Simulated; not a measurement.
## A series of single points on AlN

System: AlN (P2₁, 4 atoms in the cell).
Method: DFT LDA, scalar-relativistic, plane waves, PAW, PAW set soft_1, no spin polarisation.

The 7 runs differ only in the geometry, by a shift of atoms along one path in a fixed cell. The shift s is measured from run 4: Al2 moves along the Cartesian direction (0.00, −1.00, 0.00), and Al1, N3 and N4 with it in fixed proportion. The structure derives from an entry of the Crystallography Open Database.

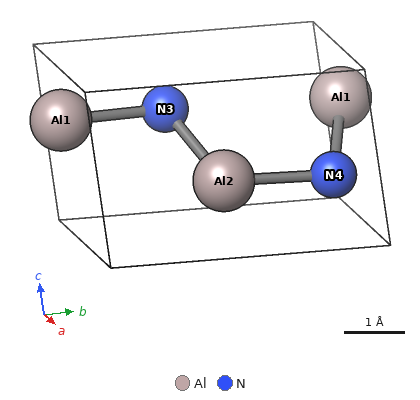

Figure 1. The structure of run 4 (ball-and-stick view of the cell of the calculation, set on other vectors, seen slightly off an axis; atoms are numbered from 1 in the order of the input).

### Input of run 4
```yaml
crystal:
  lattice:
    - [3.0886152929, 0.0, 0.0]
    - [-1.5443076465, 2.6748193062, 0.0]
    - [0.0, 0.0, 4.9435842906]
  atoms:
    - { symbol: Al, position: [0.3054891404, 0.6666666667, 0.0015210182] }
    - { symbol: Al, position: [0.6945108596, 0.3333333333, 0.5015210182] }
    - { symbol: "N", position: [0.358183494, 0.6666666667, 0.3834789818] }
    - { symbol: "N", position: [0.641816506, 0.3333333333, 0.8834789818] }
basis:
  ecutwfc: 520.0
kpoints:
  mp_grid: { grid: [9, 9, 6] }
hamiltonian:
  xc: lda
  pseudopotentials: { kind: paw, paw: { folder: soft_1 } }
scf:
  occupations: { method: gaussian, width: 0.05 }
output:
  forces: true
  stress: true
  eigenvalues: true
```

Command:
```bash
dft run input.yaml --threads 1 --pin off --max-ram 2048MiB --backend cpu --events-out ev --progress --plain --runs-dir out
```

Lattice vectors (Å) and fractional positions of run 4:
```
   3.088615    0.000000    0.000000
  -1.544308    2.674819    0.000000
   0.000000    0.000000    4.943584
Al  0.305489  0.666667  0.001521
Al  0.694511  0.333333  0.501521
N   0.358183  0.666667  0.383479
N   0.641817  0.333333  0.883479
```

Run 6 differs from it as follows:
```diff
-    - { symbol: Al, position: [0.3054891404, 0.6666666667, 0.0015210182] }
-    - { symbol: Al, position: [0.6945108596, 0.3333333333, 0.5015210182] }
-    - { symbol: "N", position: [0.358183494, 0.6666666667, 0.3834789818] }
-    - { symbol: "N", position: [0.641816506, 0.3333333333, 0.8834789818] }
+    - { symbol: Al, position: [0.3162001443, 0.6880886745, 0.0015210182] }
+    - { symbol: Al, position: [0.6837998557, 0.3119113255, 0.5015210182] }
+    - { symbol: "N", position: [0.3486242237, 0.647548126, 0.3834789818] }
+    - { symbol: "N", position: [0.6513757763, 0.352451874, 0.8834789818] }
```

### Results, with one run withheld

| run | shift s of Al2 (Å) | free energy per atom, from the lowest run given (meV) | pressure (GPa) | gap on the mesh (eV) | force along the path (eV/Å) |
| --- | --- | --- | --- | --- | --- |
| 1 | −0.0860 | 15.49 | −0.41 | 4.24 | 1.382 |
| 2 | −0.0573 | 7.13 | −0.30 | 4.29 | 0.946 |
| 3 | −0.0287 | 1.96 | −0.24 | 4.32 | 0.500 |
| 4 | 0.0000 | 0.00 | −0.22 | 4.33 | 0.044 |
| 5 | 0.0287 | 1.36 | −0.24 | 4.32 | −0.424 |
| 6 | 0.0573 | ? | ? | ? | ? |
| 7 | 0.0860 | 14.27 | −0.43 | 4.24 | −1.385 |

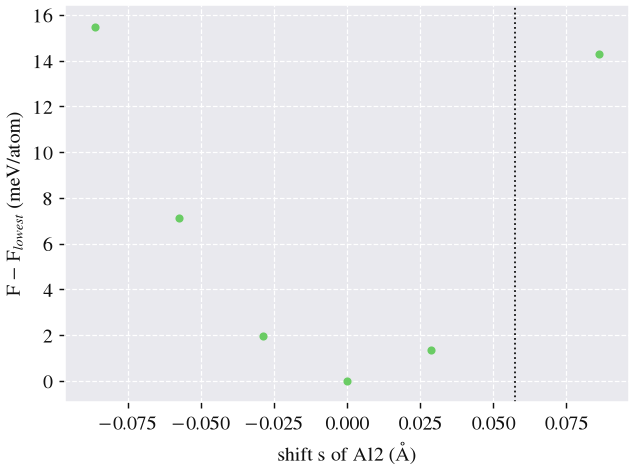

Figure 2. Free energy per atom of the runs given; the dotted line marks run 6.

Estimate the energy of run 6 from the others.

A cubic polynomial in the coordinate, fitted to the 6 runs given, misses them by under 0.01 meV per atom. With x = s + 0.0095, it reads F = 0.28557 − 48.914 x + 1997.2 x² + 505.57 x³ (meV per atom). At run 6 it gives 6.08 meV per atom, and the run itself gives 6.08. The slope of the fit gives a force −dF/ds of −0.899 eV/Å along the path (summed over the atoms that move), and the printed forces give −0.899 eV/Å. The fit has its minimum at s = 0.0027 Å. The gap on the mesh lies between 4.24 eV (run 1) and 4.33 eV (run 4); run 6 has 4.29 eV. These are gaps of this functional on this mesh, which can miss the band edges; they aren't the measured gap.

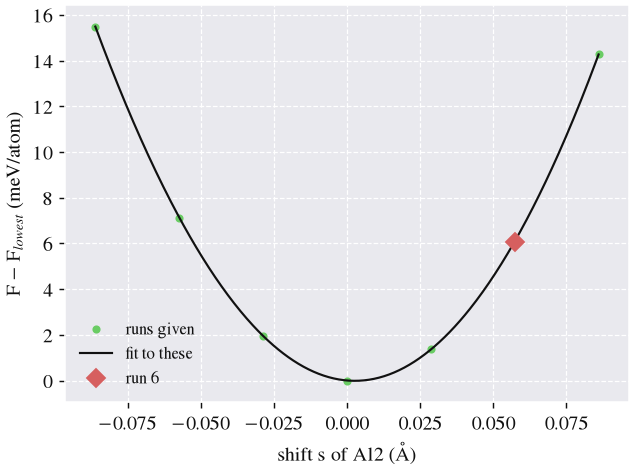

Figure 3. The fit and the withheld run.

### Output, shortened to warnings, some set-up lines, iterations and results (run 6)
```
Warning: [file] the record states the generating functional pbe (its physics header spells it `PBE`), which answers neither for hamiltonian.xc's functional nor for the lda family's — results may be inconsistent (PPs are generated against a specific XC)
Warning: [file] the record states the generating functional pbe (its physics header spells it `PBE`), which answers neither for hamiltonian.xc's functional nor for the lda family's — results may be inconsistent (PPs are generated against a specific XC)
Basis set: ecut = 520 eV, 1099 PW (Γ)
Symmetry: 2 space group operations
k-points: 164 of 486 (time reversal used)
Initial density: superposition of atomic densities (chi_scale 0.1, normalization cell, long waves kept (reshape's long-wave potential 0.00 eV rms))
[...]
SCF iter   1: F=—  HF=-1782.679752 eV  |F-HF|=—  |Δ(HF+E_count)|=         —  Δρ=1.37e-1  dr2=9.27e0  ethr=3.10e-3  ⟨swp⟩=5.4  Hψ=12254  notcnv=0
SCF iter   2: F=—  HF=-1779.777327 eV  |F-HF|=—  |Δ(HF+E_count)|=    2.90e0  Δρ=3.50e-2  dr2=3.41e-1  ethr=3.10e-3  ⟨swp⟩=3.0  Hψ=5843  notcnv=0
SCF iter   3: F=—  HF=-1779.652084 eV  |F-HF|=—  |Δ(HF+E_count)|=   1.25e-1  Δρ=1.30e-2  dr2=4.02e-2  ethr=2.13e-3  ⟨swp⟩=1.0  Hψ=2176  notcnv=0
SCF iter   4: F=—  HF=-1779.636122 eV  |F-HF|=—  |Δ(HF+E_count)|=   1.60e-2  Δρ=4.97e-4  dr2=7.38e-5  ethr=2.51e-4  ⟨swp⟩=2.0  Hψ=2622  notcnv=0
SCF iter   5: F=—  HF=-1779.636121 eV  |F-HF|=—  |Δ(HF+E_count)|=   1.39e-6  Δρ=4.65e-5  dr2=5.16e-7  ethr=4.61e-7  ⟨swp⟩=2.0  Hψ=3155  notcnv=0
SCF iter   6: F=-1779.636120 eV  HF=-1779.636120 eV  |F-HF|=5.04e-9  |Δ(HF+E_count)|=   7.46e-8  Δρ=9.47e-6  dr2=1.54e-8  ethr=6.25e-10  ⟨swp⟩=5.0  Hψ=10379  notcnv=0
SCF 1 converged in 6 iterations: F = -1779.636120 eV  dr2 = 1.54e-8
SCF converged after 6 iterations
Free energy (F): -1779.636120 eV
Harris-Foulkes:  -1779.636120 eV  (|F-HF|=5.04e-9)
Internal energy: -1779.636120 eV  (E = F + TS)
E sigma→0 (E₀):  -1779.636120 eV
Fermi energy:    9.314053 eV
--- Per-component energies (eV) ---
  E_band       = 29.637759
  E_kinetic    = 313.610824
  E_local      = -416.787587  (includes V_loc(G=0)·N_el)
  E_nonlocal   = 93.518536
  E_hartree    = 152.098355
  E_xc         = -196.304227
  E_vxc        = -213.739153  (∫ρ·V_xc dr)
  E_paw        = -1129.316129  (= ΣΔE_a)
  E_vpaw       = -51.161081  (= ΣTr[D̂ρ^β])
  E_aug_tail   = -0.000085  (compensation charges beyond the density's cutoff)
  E_ewald      = -596.727330
  E_core_change = 0.271521  (= ΣΔE_core)
  E_smearing   = -0.000000  (= −TS)
  E_closure    = 0.000000  (closes the sum)
  Σ components = -1779.636120   (vs F -1779.636120, Δ=0.00e0)
--- Forces (eV/Å), atoms counted from 1 ---
  atom   1  Al     0.44181038    -0.30594238     0.07507003
  atom   2  Al    -0.44181038     0.30594238     0.07507003
  atom   3  N     -0.24901737     0.16094580    -0.07503689
  atom   4  N      0.24901737    -0.16094580    -0.07503689
  max |Σ_I F_I| component: 6.63e-5 eV/Å
--- Stress (GPa, compression-positive) ---
       -0.462705       0.203754       0.000000
        0.203753      -0.444961       0.000000
        0.000000       0.000000      -0.036161
  P = ⅓ Tr σ = -0.3146 GPa (-3.146 kbar)
```

Warnings of the run: the PAW datasets were made with another functional.

Run times: 7 timed runs behind this (LDA single point; inputs of 4 atoms) took 16 to 17 s of wall time each (median 16 s), on one thread of Arm Neoverse N1. The hosts were shared with other jobs. The program was a development build.
